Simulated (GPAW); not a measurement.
# Energy-loss spectra of TaC at finite momentum

Aim: the loss function of TaC against energy and momentum transfer, as electron energy-loss or inelastic X-ray scattering sees it. The cell comes from an older database entry, whose edges can differ from later determinations, mostly by under a per cent.

Main program and level: GPAW 26.7.0; DFT, PBE, plane-wave PAW (GPAW data sets), scalar-relativistic, RPA, finite momentum transfer.

The database entry behind the starting cell differs from later determinations by our own check (0.1 to 0.3 % short, probably kX units), so it need not match the best structure at ambient conditions.

### Step 1. The structure

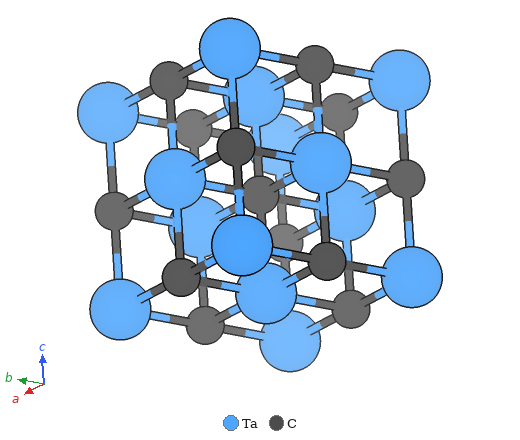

The starting structure, seen from a free direction (tantalum blue, carbon dark grey). This picture shows the conventional cell, with its axes. Some periodic images of atoms are drawn too.

As a file:

```xyz
2
Lattice="0.0000 2.2230 2.2230 2.2230 0.0000 2.2230 2.2230 2.2230 0.0000" Properties=species:S:1:pos:R:3 pbc="T T T"
Ta    0.0000    0.0000    0.0000
C     2.2230    2.2230    2.2230
```

### Step 2. Bands for the response

The response needs many more empty bands than the density does.

This step: DFT, PBE, plane-wave PAW (GPAW data sets), scalar-relativistic, bands at fixed density (GPAW 26.7.0).

nscf.py

```python
from ase.dft.bandgap import bandgap
from gpaw import GPAW, FermiDirac

calc = GPAW('gs.gpw').fixed_density(kpts={'size': (17, 17, 17), 'gamma': True}, nbands=34, convergence={'bands': 28},
                                    occupations=FermiDirac(0.05), txt='nscf.txt')
print('gap (eV)', bandgap(calc, output=None)[0])
print('direct gap (eV)', bandgap(calc, direct=True, output=None)[0])
print('top band over the Fermi level (eV)', min(calc.get_eigenvalues(kpt=k)[27] for k in range(len(calc.get_ibz_k_points()))) - calc.get_fermi_level())
calc.write('full.gpw', mode='all')
```

Run with:

```sh
$ OMP_NUM_THREADS=1 python nscf.py
```

Numbers of over 12 decimals in the logs are rounded to 6 here.

Output:

```text
Diagonalizing LCAO Hamiltonian
Converting LCAO to pw mode
convergence criteria:
- Maximum integral of absolute [eigenst]ate change: 4e-08 eV^2 / valence electron
maximum number of iterations: 150

SCF iterations
|iter     |      energy | eigst |  dens |
|iter:   1||             | +3.16 |       |
|iter:   2||             | +1.21 |       |
|iter:   3||             | -0.50 |       |
|iter:   4||             | -1.99 |       |
|iter:   5||             | -3.68 |       |
|iter:   6||             | -5.12 |       |
|iter:   7||             | -6.59 |       |
|iter:   8||             | -7.40c|       |
SCF steps: 8
  __  _  _
 | _ |_)|_||  |
 |__||  | ||/\| - 26.7.0

Versions:
  Python: 3.12.14
  ASE:    3.29.0
  Numpy:  2.5.5
  Scipy:  1.18.1
  Libxc:  7.0.0

Input parameters:
  mode=PW(ecut=500.0),
  convergence={'bands': 28},
  gpts=array([18, 18, 18]),
  kpts=MonkhorstPack(size=(17, 17, 17), gamma=True),
  maxiter=150,
  nbands=34,
  occupations=Occupations(name='fermi-dirac', width=0.05, fixmagmom=False),
  parallel={},
  xc=XC(name='PBE')

--- standard output ---
gap (eV) 0.0
direct gap (eV) 0.0
top band over the Fermi level (eV) 37.209755
```

Run time: 1.8 min. Hardware: 1 thread of Arm Neoverse N1, shared host; peak memory 0.21 GiB.

### Step 3. Loss at finite momentum

At finite momentum transfer the loss function −Im 1/ε shows plasmons and single-particle transitions.

This step: DFT, PBE, plane-wave PAW (GPAW data sets), scalar-relativistic, RPA, finite momentum transfer (GPAW 26.7.0).

eels.py

```python
import numpy as np
from gpaw.response.df import DielectricFunction

df = DielectricFunction('full.gpw', frequencies={'type': 'nonlinear', 'domega0': 0.03, 'omega2': 8},
                        ecut=50,
                        eta=0.15,
                        nbands=28,
                        txt='df.txt')
for i, q_c in enumerate([[0.0588235294, 0.0000000000, 0.0000000000], [0.1176470588, 0.0000000000, 0.0000000000], [0.2352941176, 0.0000000000, 0.0000000000], [0.2941176471, 0.0000000000, 0.0000000000], [0.3529411765, 0.0000000000, 0.0000000000], [0.4117647059, 0.0000000000, 0.0000000000]]):
    df.get_eels_spectrum(xc='RPA', q_c=np.array(q_c), filename=f'eels_{i}.csv')
```

Run with:

```sh
$ OMP_NUM_THREADS=1 python eels.py
```

Output:

```text
Using integrator: PointIntegrator
NonLinearFrequencyDescriptor(from 0.000 to 113.258 eV, 551 points)
Nonperiodic BCs:  [False False False]
Using integrator: PointIntegrator
NonLinearFrequencyDescriptor(from 0.000 to 113.258 eV, 551 points)
Nonperiodic BCs:  [False False False]
Using integrator: PointIntegrator

Calculating chi0 body with:
    Ground state adapter containing:
    Number of spins: 1
    Number of kpoints: 4913
    Number of irreducible kpoints: 165
    Number of completely occupied states: 8
    Number of partially occupied states: 11

    Linear response parametrization:
    q_c: [0.0588235294, 0.0, 0.0]
    Number of frequency points: 551
    Planewave cutoff: 50.0
    Number of bands: 28
    Number of planewaves: 15
    Broadening (eta): 0.15

Integrating chi0 body.

Symmetries of q_c:
    Direct symmetries (Uq -> q): 6
    Indirect symmetries (TUq -> q): 0
In total 6 allowed symmetries.

969 groups of equivalent kpoints. 80.276817% reduction.

Integral kind: spectral function
```

Run time: 5.2 min. Hardware: 1 thread; peak memory 0.23 GiB.

Numbers from this step:

| Item | Value |
| --- | --- |
| centre of weight of the strongest loss peak in the window | 26.02 eV |

The loss function −Im 1/ε(q,E) has structure finer than the step of the table below, so its rows give means over 2.5 eV, whole bins alone (the curve runs from 0 to 36 eV). Peaks (eV: height): q = 0.14 Å⁻¹ 23.30: 2.31, 26.27: 3.30; q = 0.29 Å⁻¹ 23.74: 1.99, 26.77: 3.03; q = 0.58 Å⁻¹ 27.29: 2.53; q = 0.72 Å⁻¹ 28.18: 2.22; q = 0.86 Å⁻¹ 28.55: 2.00.

The momentum lies along (-0.58, 0.58, 0.58); sum at mesh points, not converged in k. Table of loss function −Im 1/ε(q,E) by energy loss; means over each step:

```csv
energy loss (eV),q = 0.14 Å⁻¹,q = 0.29 Å⁻¹,q = 0.58 Å⁻¹,q = 0.72 Å⁻¹,q = 0.86 Å⁻¹,q = 1.01 Å⁻¹
2.5,0.0806,0.0709,0.0439,0.0326,0.0241,0.0194
5.0,0.0685,0.0681,0.0727,0.0732,0.0705,0.0645
7.5,0.121,0.118,0.103,0.0986,0.101,0.108
10.0,0.167,0.173,0.187,0.185,0.175,0.162
12.5,0.176,0.182,0.196,0.200,0.205,0.212
15.0,0.279,0.299,0.347,0.374,0.389,0.383
17.5,0.668,0.629,0.553,0.522,0.503,0.486
20.0,0.846,0.863,0.885,0.872,0.821,0.755
22.5,1.56,1.47,1.20,1.06,0.954,0.853
25.0,2.08,1.95,1.55,1.31,1.09,0.958
27.5,2.25,2.27,2.20,2.05,1.81,1.49
30.0,0.813,0.869,1.11,1.17,1.21,1.20
32.5,0.404,0.410,0.501,0.581,0.681,0.773
```

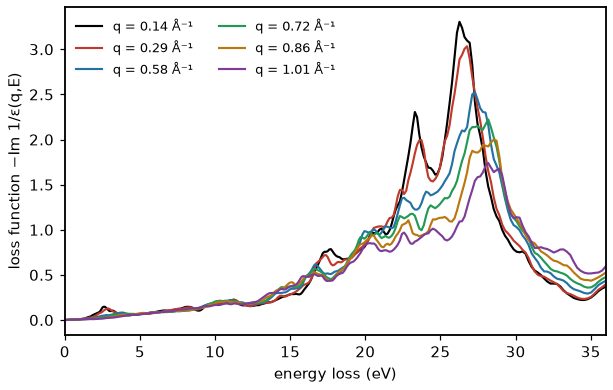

Loss function −Im 1/ε(q,E) against energy loss.

### Step 4. What came out

| Item | Value |
| --- | --- |
| centre of weight of the strongest loss peak in the window (loss at finite momentum, q = 0.14 per Å) | 26.0 eV |

**Reading.** At q = 0.14 Å⁻¹ the loss function has distinct maxima near 23.3 eV and 26.3 eV. Loss at finite momentum: the centre of weight of the main loss peak, taken over the points above half height, moves from 26.0 eV at q = 0.14 Å⁻¹ to 28.0 eV at 1.01 Å⁻¹. Heights and fine structure depend on the k-mesh and the broadening typed. Spin-orbit coupling is left out although heavy atoms are present. The window ends at 36 eV, and stronger loss can lie above it. 

[Machine, clock and banner lines and Python warnings are left out of the logs.]

[Logs are printed without paths, hosts, clocks, repeated set-up lines and the standing remarks that a program may print on its own settings, such as how far it seeks lower states.]

[Hosts, paths, dates, database ids (printed as entryN), source tags and the programs' standing remarks are cut or masked in the printed files.]
